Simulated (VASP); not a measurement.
# How the atoms of EuTiO₃ vibrate

EuTiO₃ (space group Pm3̄m, No. 221); a = 3.927 Å. The arrows show how the atoms move in three of the vibrations at the zone centre; half a period later all arrows turn round. Modes computed with r²SCAN+rVV10+U in VASP, at the computed lattice constants.

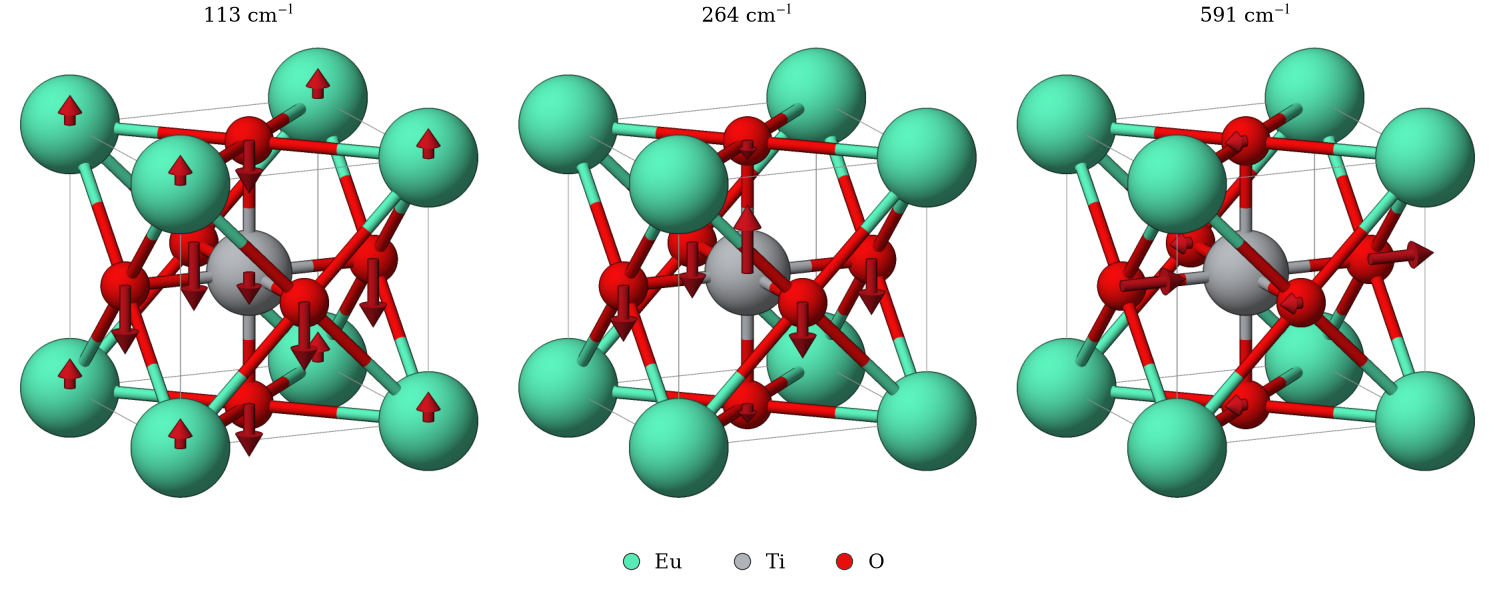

- The mode at 113 cm⁻¹ is threefold, so the motion can also point elsewhere; in it O has 52 % of the kinetic energy.
- The mode at 264 cm⁻¹ is threefold, so the motion can also point elsewhere; in it Ti has 66 % of the kinetic energy.
- The mode at 591 cm⁻¹ is threefold, so the motion can also point elsewhere; in it O has 98 % of the kinetic energy.

The run is spin-polarised.

Run time: 12 min on 8 MPI ranks of Intel Xeon 6975P-C (Granite Rapids), shared host (VASP, finite displacements, r2SCAN+U+rVV10, spin-polarised, EuTiO3, 5 atoms, k-mesh 6×6×6, cutoff 520 eV).
